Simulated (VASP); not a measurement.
**Ta: single-point calculation (part 1 of 2)**

Ta (slab, 8 atoms in the cell), computed with Kohn-Sham DFT of a periodic cell, PBE, VASP PAW PBE potentials, recommended, no spin polarisation (VASP 6.6.1).

The structure derives from an entry of the Crystallography Open Database. It belongs to a series of runs on one base structure; here: grid = ENCUT=340 k=14x10x1 vacuum=12 LDIPOL=True ISMEAR=1 SIGMA=0.1 EDIFF=1e-07.

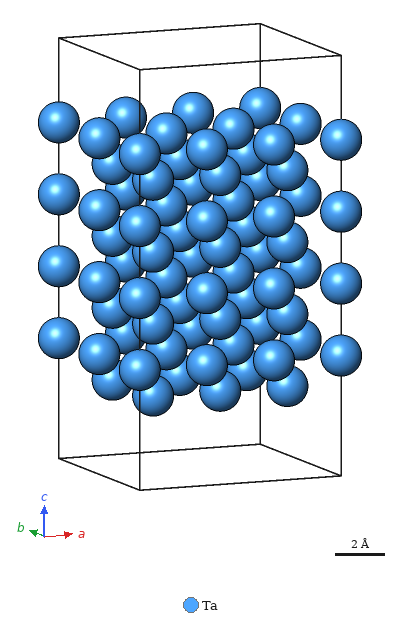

*The input geometry (spheres-only view of the 3 × 2 repeat of the cell, with the vacuum cut short, seen slightly off an axis).*

INCAR
```
ALGO = Normal ; DIPOL = 0.5 0.5 0.500
EDIFF = 1E-7 ; ENCUT = 340
GGA = PE ; IDIPOL = 3
ISIF = 2 ; ISMEAR = 1
LASPH = True ; LCHARG = False
LDIPOL = True ; LREAL = False
LVACPOTAV = True ; LVHAR = True
LWAVE = False ; NBANDS = 60
NELM = 120 ; PREC = Accurate
SIGMA = 0.1
```

KPOINTS
```
k-points
0
Gamma
  14 10 1
```

POSCAR
```
Ta
1.0
    2.9839906166      0.0000000000      0.0000000000
    0.0000000000      4.2200000000      0.0000000000
    0.0000000000      0.0000000000     22.4439671581
Ta
8
Direct
    0.5000000000      0.5000000000      0.2673324176
    0.0000000000      0.0000000000      0.3338088697
    0.5000000000      0.5000000000      0.4002853218
    0.0000000000      0.0000000000      0.4667617739
    0.5000000000      0.5000000000      0.5332382261
    0.0000000000      0.0000000000      0.5997146782
    0.5000000000      0.5000000000      0.6661911303
    0.0000000000      0.0000000000      0.7326675824
```

Run as:
```bash
cat potpaw_PBE.64/Ta_pv/POTCAR > POTCAR
mpirun -np 1 vasp_std > vasp.out
```

OSZICAR
```
N       E                     dE             d eps       ncg     rms          rms(c)
DAV:   1     0.663601180028E+03    0.66360E+03   -0.41344E+04  7016   0.101E+03
DAV:   2    -0.663606275119E+02   -0.72996E+03   -0.70933E+03  6736   0.337E+02
DAV:   3    -0.950280296790E+02   -0.28667E+02   -0.27426E+02  7216   0.617E+01
DAV:   4    -0.963013886629E+02   -0.12734E+01   -0.12520E+01  7776   0.111E+01
DAV:   5    -0.963427257802E+02   -0.41337E-01   -0.41233E-01  7736   0.180E+00    0.336E+01
DAV:   6    -0.116383026205E+03   -0.20040E+02   -0.11323E+02  7840   0.417E+01    0.253E+01
DAV:   7    -0.101312741347E+03    0.15070E+02   -0.22261E+02  8584   0.353E+01    0.210E+01
DAV:   8    -0.944463538876E+02    0.68664E+01   -0.93153E+01  7860   0.235E+01    0.122E+01
DAV:   9    -0.891439681894E+02    0.53024E+01   -0.17294E+01  7580   0.120E+01    0.530E+00
DAV:  10    -0.888237687510E+02    0.32020E+00   -0.18879E+00  7816   0.421E+00    0.340E+00
DAV:  11    -0.886565878102E+02    0.16718E+00   -0.17447E-01  7736   0.167E+00    0.279E+00
DAV:  12    -0.884757543672E+02    0.18083E+00   -0.15735E-01  7040   0.136E+00    0.175E+00
DAV:  13    -0.884086386781E+02    0.67116E-01   -0.19565E-01  7516   0.204E+00    0.834E-01
DAV:  14    -0.884035972935E+02    0.50414E-02   -0.28221E-02  7208   0.886E-01    0.416E-01
DAV:  15    -0.884018357140E+02    0.17616E-02   -0.89539E-03  8016   0.530E-01    0.116E-01
DAV:  16    -0.884011539969E+02    0.68172E-03   -0.12634E-03  7040   0.150E-01    0.726E-02
DAV:  17    -0.884008703092E+02    0.28369E-03   -0.48646E-04  6704   0.107E-01    0.449E-02
DAV:  18    -0.884008028950E+02    0.67414E-04   -0.30146E-04  6888   0.658E-02    0.340E-02
DAV:  19    -0.884010212570E+02   -0.21836E-03   -0.21004E-04  7052   0.554E-02    0.265E-02
DAV:  20    -0.884013651871E+02   -0.34393E-03   -0.17767E-04  6836   0.461E-02    0.279E-02
DAV:  21    -0.884015020497E+02   -0.13686E-03   -0.55302E-05  6456   0.339E-02    0.104E-02
DAV:  22    -0.884015727335E+02   -0.70684E-04   -0.21229E-05  6864   0.169E-02    0.519E-03
DAV:  23    -0.884015966660E+02   -0.23932E-04   -0.35699E-06  6064   0.777E-03    0.224E-03
DAV:  24    -0.884016069060E+02   -0.10240E-04   -0.35212E-06  5572   0.466E-03    0.216E-03
DAV:  25    -0.884016075193E+02   -0.61332E-06   -0.58668E-07  5608   0.259E-03    0.464E-04
DAV:  26    -0.884016077040E+02   -0.18474E-06   -0.42217E-08  4448   0.552E-04    0.244E-04
DAV:  27    -0.884016077953E+02   -0.91257E-07   -0.30952E-08  4204   0.469E-04
   1 F= -.88401608E+02 E0= -.88402313E+02  d E =0.211655E-02
```

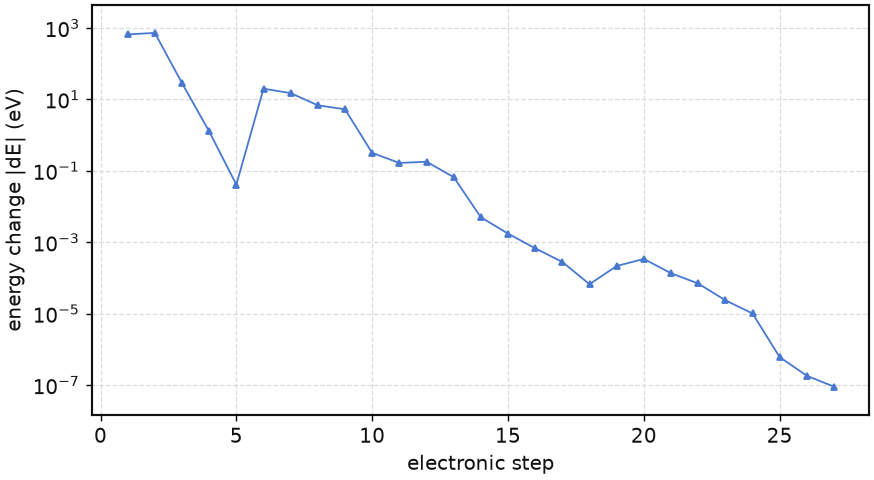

*Convergence of the self-consistent field: energy change |dE| against the electronic step.*

It takes 27 electronic steps. The density is held fixed in the first few steps, and dE rises again when its update begins.

Parts of OUTCAR
```
EDIFF = 1E-7
   ENCUT = 340
   GGA = PE
   ISIF = 2
   ISMEAR = 1
   LASPH = True
   LREAL = False
   NELM = 120
   PREC = Accurate

 Found     48 irreducible k-points:

 Following reciprocal coordinates:
            Coordinates               Weight
  0.000000  0.000000  0.000000      1.000000
  0.071429  0.000000  0.000000      2.000000
  0.142857  0.000000  0.000000      2.000000
  0.214286  0.000000  0.000000      2.000000
  0.285714  0.000000  0.000000      2.000000
  0.357143  0.000000  0.000000      2.000000
   k-points           NKPTS =     48   k-points in BZ     NKDIM =     48   number of bands    NBANDS=     60
   number of dos      NEDOS =    301   number of ions     NIONS =      8
   total plane-waves  NPLWV =  70560
   dimension x,y,z NGX =    18 NGY =   28 NGZ =  140
   dimension x,y,z NGXF=    36 NGYF=   56 NGZF=  280
   ions per type =               8
   NGX,Y,Z   is equivalent  to a cutoff of  10.03, 11.03, 10.37 a.u.
   NGXF,Y,Z  is equivalent  to a cutoff of  20.06, 22.06, 20.74 a.u.
 SYSTEM =  unknown system
   PREC   = accura    normal or accurate (medium, high low for compatibility)
   ISTART =      0    job   : 0-new  1-cont  2-samecut
   ICHARG =      2    charge: 1-file 2-atom 10-const
   ISPIN  =      1    spin polarized calculation?
   LNONCOLLINEAR =      F non collinear calculations
   LSORBIT =      F    spin-orbit coupling
   LASPH  =      T    aspherical Exc in radial PAW
   ENCUT  =  340.0 eV  24.99 Ry    5.00 a.u.   4.49  6.34 33.74*2*pi/ulx,y,z
   NELM   =    120;   NELMIN=  2; NELMDL= -5     # of ELM steps
   EDIFF  = 0.1E-06   stopping-criterion for ELM
   LREAL  =      F    real-space projection
   EDIFFG = 0.1E-05   stopping-criterion for IOM
   NSW    =      0    number of steps for IOM
   IBRION =     -1    ionic relax: 0-MD 1-quasi-New 2-CG
   NFREE  =      0    steps in history (QN), initial steepest desc. (CG)
   ISIF   =      2    stress and relaxation
   ISYM   =      2    0-nonsym 1-usesym 2-fastsym
   POTIM  = 0.5000    time-step for ionic-motion
   TEBEG  =    0.0;   TEEND  =   0.0 temperature during run
   PSTRESS=    0.0 pullay stress
   NELECT =      88.0000    total number of electrons
   NUPDOWN=      -1.0000    fix difference up-down
   EMIN   =  10.00;   EMAX   =-10.00  energy-range for DOS
   EFERMI =   0.00;   METHOD = LEGACY
   ISMEAR =     1;   SIGMA  =   0.10  broadening in eV -4-tet -1-fermi 0-gaus
   EFERMI_NEDOS =   21; number of points for ismear=-14 and -15
   IALGO  =     38    algorithm
   IMIX   =      4    mixing-type and parameters
     AMIX     =   0.40;   BMIX     =  1.00
     AMIX_MAG =   1.60;   BMIX_MAG =  1.00
  volume/ion in A,a.u.               =      35.33       238.41
  Fermi-wavevector in a.u.,A,eV,Ry     =   1.109599  2.096837 16.751615  1.231209
  Thomas-Fermi vector in A             =   2.246140
   LORBIT       =      0    0 simple, 1 ext, 2 COOP (PROOUT), +10 PAW based schemes
   GGA     = PE    functional components
   LHFCALC =     F    Hartree Fock is set to
   AEXX    =    0.0000 exact exchange contribution
   IVDW    =     0    specifies the selected vdW correction
   LEPSILON=     F    determine dielectric tensor
   LRPA    =     F    only Hartree local field effects (RPA)
 non-spin polarized calculation
 Methfessel and Paxton  Order N= 1 SIGMA  =   0.10
  energy-cutoff  :      340.00
  volume of cell :      282.62
 maximum number of plane-waves:      4080
 NGX is ok and might be reduce to    18
   NGX =  9   NGY = 13   NGZ = 67

 dipolmoment           0.000000      0.000000     -0.000000 electrons x Angstroem

 number of electron      88.0000030 magnetization

 dipolmoment           0.000000      0.000000      0.000000 electrons x Angstroem

 Free energy of the ion-electron system (eV)
  ---------------------------------------------------
  ext. energy  EPLUGINS =         0.00000000
  ---------------------------------------------------
  free energy    TOTEN  =       -88.40160780 eV

  energy without entropy =      -88.40372434  energy(sigma->0) =      -88.40231331

 E-fermi :   1.3301     XC(G=0):  -7.6386     alpha+bet : -6.7803

 val. band max:        1.3206474170   @ k =   0.1429   0.5000   0.0000
 cond. band min:       1.3352704592   @ k =   0.0714   0.0000   0.0000
 fundamental gap:      0.0146230422
 Fermi energy:         1.3301201634

 k-point     1 :       0.0000    0.0000    0.0000
  band No.  band energies     occupation
      1     -33.4345      2.00000
      2     -33.4295      2.00000
      3     -33.4029      2.00000
      4     -33.3935      2.00000
      5     -33.1892      2.00000
      6     -33.0620      2.00000
      7     -33.0418      2.00000
      8     -32.9655      2.00000
      9     -32.9536      2.00000
     10     -32.9276      2.00000
     11     -32.9273      2.00000
     12     -32.8735      2.00000
     13     -32.7816      2.00000
     14     -32.7094      2.00000
     15     -32.6945      2.00000
     16     -32.6944      2.00000
     17     -32.6548      2.00000
     18     -32.5616      2.00000
     19     -32.5224      2.00000
     20     -32.4916      2.00000
     21     -32.4464      2.00000
     22     -32.4251      2.00000
     23     -32.3842      2.00000
     24     -32.3524      2.00000
     25      -6.5057      2.00000
     26      -5.6212      2.00000
     27      -4.3496      2.00000
     28      -2.9930      2.00000
     29      -2.7945      2.00000
     30      -2.2142      2.00000
     31      -1.8219      2.00000
     32      -1.7479      2.00000
     33      -1.4921      2.00000
     34      -1.2259      2.00000
     35      -0.6998      2.00000
     36      -0.1032      2.00000
     37       0.2282      2.00000
     38       0.2802      2.00000
     39       0.7147      2.00000
     40       0.8001      2.00000
     41       0.8708      2.00000
     42       1.2648      1.88457
     43       1.3613      0.49924
     44       1.5046     -0.03324
     45       1.5231     -0.01991
     46       1.8061     -0.00000
     47       1.8798     -0.00000
     48       2.0709     -0.00000
     49       2.2662     -0.00000
     50       2.2927     -0.00000
     51       2.7254     -0.00000
     52       2.9948     -0.00000
     53       3.1303     -0.00000
     54       3.2502     -0.00000
     55       3.5143      0.00000
     56       3.8721      0.00000

 k-point     2 :       0.0714    0.0000    0.0000
  band No.  band energies     occupation
      1     -33.4330      2.00000
      2     -33.4280      2.00000
      3     -33.3929      2.00000
      4     -33.3843      2.00000
      5     -33.1792      2.00000
      6     -33.0676      2.00000
      7     -33.0362      2.00000
      8     -32.9814      2.00000
      9     -32.9684      2.00000
     10     -32.9515      2.00000
     11     -32.9265      2.00000
     12     -32.8717      2.00000
     13     -32.7775      2.00000
     14     -32.7190      2.00000
     15     -32.7155      2.00000
     16     -32.6963      2.00000
     17     -32.6681      2.00000
     18     -32.5837      2.00000
     19     -32.5276      2.00000
     20     -32.5138      2.00000
     21     -32.4687      2.00000
     22     -32.4285      2.00000
     23     -32.3923      2.00000
     24     -32.3807      2.00000
     25      -6.3709      2.00000
     26      -5.4936      2.00000
     27      -4.2350      2.00000
     28      -2.8909      2.00000
     29      -2.6766      2.00000
     30      -2.0921      2.00000
     31      -1.7302      2.00000
     32      -1.6219      2.00000
     33      -1.3213      2.00000
     34      -1.1488      2.00000
     35      -0.7317      2.00000
     36      -0.1570      2.00000
     37       0.0747      2.00000
     38       0.1264      2.00000
     39       0.5594      2.00000
     40       0.7327      2.00000
     41       0.7871      2.00000
     42       1.3195      1.17873
     43       1.3353      0.91296
     44       1.3380      0.86727
     45       1.4679     -0.06513
     46       1.7412     -0.00000
     47       1.8727     -0.00000
     48       2.1089     -0.00000
     49       2.2903     -0.00000
     50       2.3048     -0.00000
     51       2.5914     -0.00000
     52       3.0713     -0.00000
     53       3.3187     -0.00000
     54       3.3505      0.00000
     55       3.5644      0.00000
     56       3.7723      0.00000
```

Timing: the PBE single point behind this (8 atoms in its input) took 6.8 min of wall time on one MPI rank of Intel Xeon 6975P-C (Granite Rapids). The host was shared with other jobs.
